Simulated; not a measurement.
# C₃H₉BrClHfN: a spread of methods and bases

How do the results and run time of C₃H₉BrClHfN respond when the settings are drawn wide?

Computed with an electronic-structure code, Gaussian basis. Level: the settings change from run to run.

### 1 The relaxed structure

An earlier PBE0-D4 in a triple-zeta def2 set relaxation fixed the geometry. Hf takes a core potential in def2 sets; no spin-orbit term is included.

16 atoms, charge 0, spin multiplicity 1.

Atoms are counted from 1 here; the program's logs count them from 0.

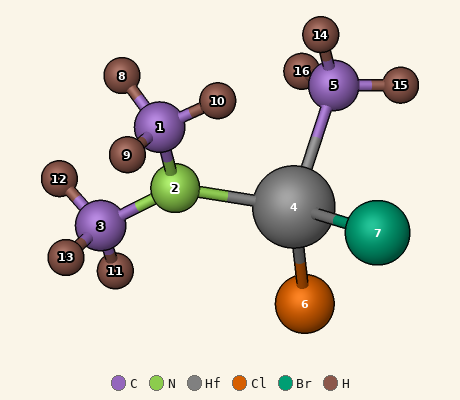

The geometry (carbon purple, nitrogen green, hafnium grey, chlorine orange, bromine teal, hydrogen brown); atoms are numbered from 1 in the order of the file.

### 2 B3LYP5/def2-TZVP

in.yaml reads:

```yaml
crystal:
  periodic: [false, false, false]
  atoms:
    - {symbol: C, position_ang: [1.128827, -1.218804, -0.282880]}
    - {symbol: N, position_ang: [0.540861, 0.057584, -0.631150]}
    - {symbol: C, position_ang: [0.588668, 0.341602, -2.045438]}
    - {symbol: Hf, position_ang: [-0.193052, 1.128584, 0.881274]}
    - {symbol: C, position_ang: [-1.800637, -0.153385, 1.672116]}
    - {symbol: Cl, position_ang: [-1.172484, 3.114840, 0.088526]}
    - {symbol: Br, position_ang: [1.525242, 1.319441, 2.716212]}
    - {symbol: H, position_ang: [0.599725, -2.048935, -0.768493]}
    - {symbol: H, position_ang: [2.186233, -1.264599, -0.573484]}
    - {symbol: H, position_ang: [1.086032, -1.391819, 0.799114]}
    - {symbol: H, position_ang: [0.133196, 1.310007, -2.261580]}
    - {symbol: H, position_ang: [0.049369, -0.422411, -2.620878]}
    - {symbol: H, position_ang: [1.623923, 0.364668, -2.410597]}
    - {symbol: H, position_ang: [-1.457831, -1.166767, 1.907603]}
    - {symbol: H, position_ang: [-2.225337, 0.273367, 2.588734]}
    - {symbol: H, position_ang: [-2.612726, -0.243354, 0.940892]}
basis:
  gaussian: {orbitals: def2-TZVP}
hamiltonian: {xc: {name: B3LYP5}}
```

Launch:

```console
$ dft run in.yaml --threads 2 --pin off --events-out ev --progress --plain --max-ram 32768MiB --backend cuda --devices 0, --max-vram 18GiB
```

The program printed:

```text
Functional definition: B3LYP5
  name "B3LYP5"
  cite "Stephens, Devlin, Chabalowski & Frisch, J. Phys. Chem. 98, 11623 (1994) doi:10.1021/j100096a001"
  cite "Becke, Phys. Rev. A 38, 3098 (1988) doi:10.1103/PhysRevA.38.3098"
  cite "Lee, Yang & Parr, Phys. Rev. B 37, 785 (1988) doi:10.1103/PhysRevB.37.785"
  cite "Vosko, Wilk & Nusair, Can. J. Phys. 58, 1200 (1980) doi:10.1139/p80-159"
  parameter a0 = 0.2
  parameter ax = 0.72
  parameter ac = 0.81
  exchange = (1 - a0 - ax)*slater_x + ax*b88_x + a0*exact_x
  correlation = (1 - ac)*vwn5_c + ac*lyp_c
2140 factors; their error is unknown
mean field evaluation 1: about -88603.4836 eV, gradient 9.3e1 eV
mean field evaluation 2: about -88525.1210 eV, gradient 2.0e2 eV
mean field evaluation 4: about -88621.8544 eV, gradient 1.9e1 eV
mean field evaluation 8: about -88622.6889 eV, gradient 3.4e-1 eV
mean field evaluation 16: about -88623.0487 eV, gradient 6.4e-4 eV
mean field -88623.04867778 eV, -3256.8369680484 hartree, gradient 5.4e-5 eV, S^2 0.000000; 0 other end points of the search recorded, 0 dependent functions left out
reference -88623.04903164 eV, -3256.8369810526 hartree; 49, 49 occupied and 254, 254 virtual orbitals, 2140 factors
Total energy: -88623.04903164 eV, -3256.8369810526 hartree
```

Wall time 3.9 s (1 × H100 (card shared with other runs) with 2 threads of AMD EPYC 7R13, shared host); peak host memory 0.86 GiB.

### 3 HF/def2-TZVPP

in.yaml: that of step 2 with these lines changed.

```diff
@@ -20,3 +20,4 @@
 basis:
-  gaussian: {orbitals: def2-TZVP}
-hamiltonian: {xc: {name: B3LYP5}}
+  gaussian: {orbitals: def2-TZVPP}
+hamiltonian: {xc: {name: HF}}
+output: {forces: true}
```

Same command.

The program printed, cut to the lines that bear on the results:

```text
Functional definition: HF
  name "HF"
  cite "Fock, Z. Phys. 61, 126 (1930) doi:10.1007/BF01340294"
  parent pbe
[...]
2732 factors; their error is unknown
[...]
mean field -88517.98990203 eV, -3252.9761292510 hartree, gradient 8.0e-6 eV, S^2 0.000000; 0 other end points of the search recorded, 0 dependent functions left out
[...]
reference -88517.98990203 eV, -3252.9761292510 hartree; 49, 49 occupied and 347, 347 virtual orbitals, 2732 factors
Total energy: -88517.98990203 eV, -3252.9761292510 hartree
Atom 0 at     1.128827    -1.218804    -0.282880 Å, force     0.202239    -0.397018    -0.010515 eV/Å
Atom 1 at     0.540861     0.057584    -0.631150 Å, force     0.100800    -0.038001    -0.127330 eV/Å
Atom 2 at     0.588668     0.341602    -2.045438 Å, force     0.056208     0.005283    -0.431330 eV/Å
[...]
Atom 6 at     1.525242     1.319441     2.716212 Å, force     0.408270     0.125702     0.465236 eV/Å
Atom 7 at     0.599725    -2.048935    -0.768493 Å, force     0.194353     0.260218     0.172957 eV/Å
Atom 8 at     2.186233    -1.264599    -0.573484 Å, force    -0.355004    -0.010625     0.103605 eV/Å
Atom 9 at     1.086032    -1.391819     0.799114 Å, force     0.029420     0.011655    -0.363404 eV/Å
Atom 10 at     0.133196     1.310007    -2.261580 Å, force     0.153278    -0.317585     0.037068 eV/Å
Atom 11 at     0.049369    -0.422411    -2.620878 Å, force     0.172738     0.268882     0.167127 eV/Å
Atom 12 at     1.623923     0.364668    -2.410597 Å, force    -0.347414     0.007258     0.097232 eV/Å
Atom 13 at    -1.457831    -1.166767     1.907603 Å, force    -0.107369     0.260075    -0.041776 eV/Å
Atom 14 at    -2.225337     0.273367     2.588734 Å, force     0.054325    -0.148595    -0.216358 eV/Å
Atom 15 at    -2.612726    -0.243354     0.940892 Å, force     0.172950     0.005264     0.212824 eV/Å
Dipole moment:     0.033141    -0.431045    -0.426523 e Å
```

It took 4 s on 1 × H100 (card shared with other runs) with 2 threads of AMD EPYC 7R13, shared host; peak host memory 1.1 GiB.

Largest force 0.710 eV/Å, dipole 2.92 D.

### 4 PBE0-DH/def2-mTZVPP

Set apart from the defaults: coordinates scaled by 1.12, the search for lower states set to off.

in.yaml reads:

```yaml
crystal:
  periodic: [false, false, false]
  atoms:
    - {symbol: C, position_ang: [1.264286, -1.365060, -0.316825]}
    - {symbol: N, position_ang: [0.605764, 0.064495, -0.706888]}
    - {symbol: C, position_ang: [0.659308, 0.382594, -2.290891]}
    - {symbol: Hf, position_ang: [-0.216219, 1.264014, 0.987026]}
    - {symbol: C, position_ang: [-2.016713, -0.171791, 1.872770]}
    - {symbol: Cl, position_ang: [-1.313183, 3.488621, 0.099149]}
    - {symbol: Br, position_ang: [1.708271, 1.477774, 3.042157]}
    - {symbol: H, position_ang: [0.671692, -2.294807, -0.860712]}
    - {symbol: H, position_ang: [2.448581, -1.416351, -0.642302]}
    - {symbol: H, position_ang: [1.216356, -1.558837, 0.895008]}
    - {symbol: H, position_ang: [0.149180, 1.467208, -2.532970]}
    - {symbol: H, position_ang: [0.055294, -0.473100, -2.935383]}
    - {symbol: H, position_ang: [1.818794, 0.408428, -2.699868]}
    - {symbol: H, position_ang: [-1.632771, -1.306779, 2.136515]}
    - {symbol: H, position_ang: [-2.492377, 0.306171, 2.899382]}
    - {symbol: H, position_ang: [-2.926253, -0.272557, 1.053799]}
basis:
  gaussian: {orbitals: def2-mTZVPP}
hamiltonian: {xc: {name: PBE0-DH}}
scf: {lower_state_search: off}
output: {forces: true}
```

Launch:

```console
$ dft run in.yaml --threads 2 --pin off --events-out ev --progress --plain --max-ram 32768MiB --backend cpu
```

The program printed, cut to the lines that bear on the results:

```text
Functional definition: PBE0-DH
  name "PBE0-DH"
  cite "Brémond & Adamo, J. Chem. Phys. 135, 024106 (2011) doi:10.1063/1.3604569"
  cite "Perdew, Burke & Ernzerhof, Phys. Rev. Lett. 77, 3865 (1996) doi:10.1103/PhysRevLett.77.3865"
[...]
2137 factors; integrals over basis functions are off by at most 1.2e-3 eV
[...]
mean field -88597.12746849 eV, -3255.8843811772 hartree, gradient 9.1e-6 eV, S^2 0.000000; 0 other end points of the search recorded, 0 dependent functions left out
18 core orbitals not correlated: weight in the atoms' cores, before any rotation towards them, 1.000 or more for the frozen orbitals, at most 0.000 for the correlated occupied ones
reference -88597.12749375 eV, -3255.8843821054 hartree; 31, 31 occupied and 176, 176 virtual orbitals, 2137 factors
second order -44.26789087 eV of doubles, -0.00000000 eV of singles
[...]
Atom 7 at     0.671692    -2.294807    -0.860712 Å, force     1.503543     2.669176     1.408966 eV/Å
Atom 8 at     2.448581    -1.416351    -0.642302 Å, force    -3.256968     0.318471     0.821708 eV/Å
Atom 9 at     1.216356    -1.558837     0.895008 Å, force     0.016753     0.751097    -3.245963 eV/Å
Atom 10 at     0.149180     1.467208    -2.532970 Å, force     1.353049    -2.953547     0.922034 eV/Å
Atom 11 at     0.055294    -0.473100    -2.935383 Å, force     1.598383     2.251029     1.942147 eV/Å
Atom 12 at     1.818794     0.408428    -2.699868 Å, force    -3.108533    -0.102075     1.313034 eV/Å
Atom 13 at    -1.632771    -1.306779     2.136515 Å, force    -0.997406     3.028246    -0.704062 eV/Å
Atom 14 at    -2.492377     0.306171     2.899382 Å, force     1.254923    -1.276547    -2.709426 eV/Å
Atom 15 at    -2.926253    -0.272557     1.053799 Å, force     2.418521     0.275772     2.171639 eV/Å
Dipole moment:     0.051597    -0.640979    -0.578837 e Å
Checks for a lower state left out: starts, cluster_reference, orbital_swaps, neighbouring_geometries, increment
```

Run time: 44 s. Hardware: 2 threads of AMD EPYC 7R13, shared host; peak memory 0.92 GiB.

Largest force 3.377 eV/Å, dipole 4.16 D.

### 5 r2SCAN0/def2-SVP

Options: the search for lower states set to off.

in.yaml reads:

```yaml
crystal:
  periodic: [false, false, false]
  atoms:
    - {symbol: C, position_ang: [1.128827, -1.218804, -0.282880]}
    - {symbol: N, position_ang: [0.540861, 0.057584, -0.631150]}
    - {symbol: C, position_ang: [0.588668, 0.341602, -2.045438]}
    - {symbol: Hf, position_ang: [-0.193052, 1.128584, 0.881274]}
    - {symbol: C, position_ang: [-1.800637, -0.153385, 1.672116]}
    - {symbol: Cl, position_ang: [-1.172484, 3.114840, 0.088526]}
    - {symbol: Br, position_ang: [1.525242, 1.319441, 2.716212]}
    - {symbol: H, position_ang: [0.599725, -2.048935, -0.768493]}
    - {symbol: H, position_ang: [2.186233, -1.264599, -0.573484]}
    - {symbol: H, position_ang: [1.086032, -1.391819, 0.799114]}
    - {symbol: H, position_ang: [0.133196, 1.310007, -2.261580]}
    - {symbol: H, position_ang: [0.049369, -0.422411, -2.620878]}
    - {symbol: H, position_ang: [1.623923, 0.364668, -2.410597]}
    - {symbol: H, position_ang: [-1.457831, -1.166767, 1.907603]}
    - {symbol: H, position_ang: [-2.225337, 0.273367, 2.588734]}
    - {symbol: H, position_ang: [-2.612726, -0.243354, 0.940892]}
basis:
  gaussian: {orbitals: def2-SVP}
hamiltonian: {xc: {name: r2SCAN0}}
scf: {lower_state_search: off}
output: {forces: true}
```

The command is unchanged.

The program printed, cut to the lines that bear on the results:

```text
Functional definition: r2SCAN0
  name "r2SCAN0"
  cite "Bursch, Neugebauer, Ehlert & Grimme, J. Chem. Phys. 156, 134105 (2022) doi:10.1063/5.0086040"
  cite "Furness, Kaplan, Ning, Perdew & Sun, J. Phys. Chem. Lett. 11, 8208 (2020) doi:10.1021/acs.jpclett.0c02405"
  cite "Furness, Kaplan, Ning, Perdew & Sun, J. Phys. Chem. Lett. 11, 9248 (2020) doi:10.1021/acs.jpclett.0c03077"
  parent r2scan
[...]
1833 factors; integrals over basis functions are off by at most 1.5e-3 eV
[...]
mean field -88608.02925117 eV, -3256.2850143013 hartree, gradient 2.6e-6 eV, S^2 0.000000; 0 other end points of the search recorded, 0 dependent functions left out
[...]
reference -88608.02927053 eV, -3256.2850150127 hartree; 49, 49 occupied and 134, 134 virtual orbitals, 1833 factors
Total energy: -88608.02927053 eV, -3256.2850150127 hartree
[...]
Atom 8 at     2.186233    -1.264599    -0.573484 Å, force     0.123250    -0.018603    -0.027988 eV/Å
Atom 9 at     1.086032    -1.391819     0.799114 Å, force    -0.003503    -0.024157     0.127790 eV/Å
Atom 10 at     0.133196     1.310007    -2.261580 Å, force    -0.058785     0.123273    -0.035634 eV/Å
Atom 11 at     0.049369    -0.422411    -2.620878 Å, force    -0.059346    -0.073332    -0.073381 eV/Å
Atom 12 at     1.623923     0.364668    -2.410597 Å, force     0.111073     0.009206    -0.048055 eV/Å
Atom 13 at    -1.457831    -1.166767     1.907603 Å, force     0.039441    -0.147061     0.035238 eV/Å
Atom 14 at    -2.225337     0.273367     2.588734 Å, force    -0.061170     0.059038     0.121827 eV/Å
Atom 15 at    -2.612726    -0.243354     0.940892 Å, force    -0.112606    -0.016205    -0.099231 eV/Å
Dipole moment:     0.034601    -0.513181    -0.466879 e Å
Checks for a lower state left out: stability, starts, cluster_reference, orbital_swaps, neighbouring_geometries, increment
```

Run time: 10 s. Hardware: 2 threads of AMD EPYC 7R13, shared host.

Largest force 0.250 eV/Å, dipole 3.34 D.

### 6 B3LYP/def2-TZVP

Set apart from the defaults: multiplicity 3, restricted open-shell orbitals.

in.yaml: that of step 5 with these lines changed.

```diff
@@ -20,5 +20,5 @@
 basis:
-  gaussian: {orbitals: def2-SVP}
-hamiltonian: {xc: {name: r2SCAN0}}
-scf: {lower_state_search: off}
+  gaussian: {orbitals: def2-TZVP}
+magnetization: {spin_polarized: false, initial_magnetization: 2}
+hamiltonian: {xc: {name: B3LYP}}
 output: {forces: true}
```

Launch:

```console
$ dft run in.yaml --threads 2 --pin off --events-out ev --progress --plain --max-ram 32768MiB --backend cuda --devices 0, --max-vram 18GiB
```

The program printed, cut to the lines that bear on the results:

```text
Functional definition: B3LYP
  name "B3LYP"
  cite "Stephens, Devlin, Chabalowski & Frisch, J. Phys. Chem. 98, 11623 (1994) doi:10.1021/j100096a001"
  cite "Becke, Phys. Rev. A 38, 3098 (1988) doi:10.1103/PhysRevA.38.3098"
  cite "Lee, Yang & Parr, Phys. Rev. B 37, 785 (1988) doi:10.1103/PhysRevB.37.785"
  cite "Vosko, Wilk & Nusair, Can. J. Phys. 58, 1200 (1980) doi:10.1139/p80-159"
[...]
2140 factors; their error is unknown
[...]
mean field -88628.75548246 eV, -3257.0466892523 hartree, gradient 3.4e-6 eV, S^2 2.000000; 10 other end points of the search recorded, 0 dependent functions left out
[...]
reference -88628.75583573 eV, -3257.0467022348 hartree; 50, 48 occupied and 253, 255 virtual orbitals, 2140 factors
Total energy: -88628.75583573 eV, -3257.0467022348 hartree
Atom 0 at     1.128827    -1.218804    -0.282880 Å, force     0.116528    -0.462466     0.301946 eV/Å
[...]
Atom 6 at     1.525242     1.319441     2.716212 Å, force     0.757358     0.117617     0.462363 eV/Å
Atom 7 at     0.599725    -2.048935    -0.768493 Å, force     0.027732     0.004769    -0.186733 eV/Å
Atom 8 at     2.186233    -1.264599    -0.573484 Å, force    -0.025252     0.004038    -0.129797 eV/Å
Atom 9 at     1.086032    -1.391819     0.799114 Å, force    -0.008846     0.123191    -0.197649 eV/Å
Atom 10 at     0.133196     1.310007    -2.261580 Å, force     0.032439    -0.100886     0.168164 eV/Å
Atom 11 at     0.049369    -0.422411    -2.620878 Å, force     0.094397    -0.121959     0.048970 eV/Å
Atom 12 at     1.623923     0.364668    -2.410597 Å, force     0.014874    -0.150643     0.039975 eV/Å
Atom 13 at    -1.457831    -1.166767     1.907603 Å, force     0.210731     0.024684     0.023853 eV/Å
Atom 14 at    -2.225337     0.273367     2.588734 Å, force    -0.020649    -0.043385    -0.059979 eV/Å
Atom 15 at    -2.612726    -0.243354     0.940892 Å, force    -0.107447     0.025481    -0.116902 eV/Å
Dipole moment:     0.322539    -1.115459    -1.084323 e Å
```

Run time: 13 s. Hardware: 1 × H100 (card shared with other runs) with 2 threads of AMD EPYC 7R13, shared host; peak host memory 1.1 GiB.

Largest force 3.927 eV/Å, dipole 7.63 D.

(Part 1 of 2 ends here.)
